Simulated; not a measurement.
This input was run:

```
crystal:
  lattice:
    - [0.0, 2.52081056, 2.52081056]
    - [2.52081056, 0.0, 2.52081056]
    - [2.52081056, 2.52081056, 0.0]
  atoms:
    - { symbol: Ca, position: [0.0, 0.0, 0.0] }
    - { symbol: O, position: [0.5, 0.5, 0.5] }
  symmetry: { tolerance: 0.0003 }
kpoints:
  mp_grid: { grid: [9, 9, 9], shift: [0, 0, 0] }
  band_path:
    path:
      - [0.375, 0.375, 0.75]
      - [0.0, 0.0, 0.0]
      - [0.5, 0.5, 0.5]
      - [0.5, 0.25, 0.75]
      - [0.5, 0.0, 0.5]
    npoints: 13
magnetization:
  spin_polarized: false
scf:
  occupations: { method: fermi_dirac }
  lower_state_search: "off"
  max_iter: 200
hamiltonian:
  pseudopotentials: { kind: paw }
  xc: r2scan
basis:
  ecutwfc: 500
  fft_grid_basis: typed
output:
  forces: true
  stress: true
  eigenvalues: true
  bader: true
  populations: true
  elf: true
  write_potential: true
  volumetric_format: npy
  dos:
    e_range: [-12, 8]
    de: 0.05
    projected: { site_lists: { Ca: [Ca], O: [O] } }
checkpoint:
  read: saved_state
```

What does the calculation give for the electronic structure? The path is K–Γ–L–W–X.

The bands leave a gap. The gap along this path is 4.18 eV and indirect, from the valence-band top at Γ to the conduction-band bottom at X; the smallest direct gap is 4.31 eV, at Γ. Three bands meet at the valence-band top at Γ: it is triply degenerate (spin aside). The direct gaps are 6.10 eV at K, 4.57 eV at X and 4.31 eV at Γ.

The cell is at −13 GPa in this functional.

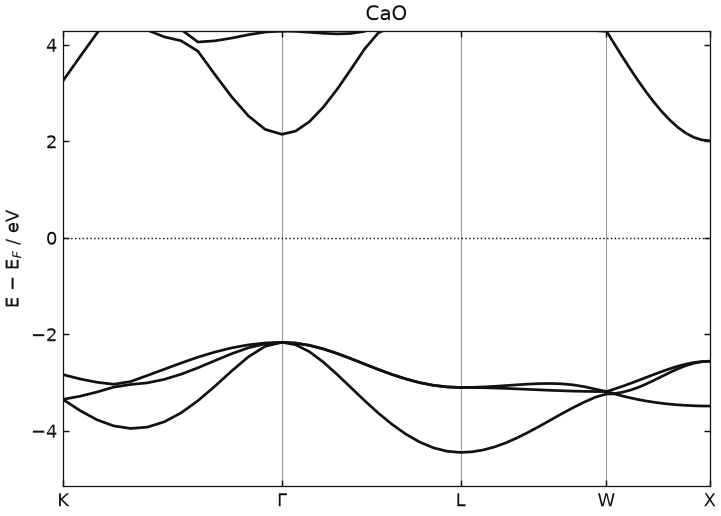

Band structure. Energies are counted from the Fermi level.

Cost: the run behind this (2 atoms in its input) took 8.9 s of wall time on one thread (processor not recorded). The program was a development build.
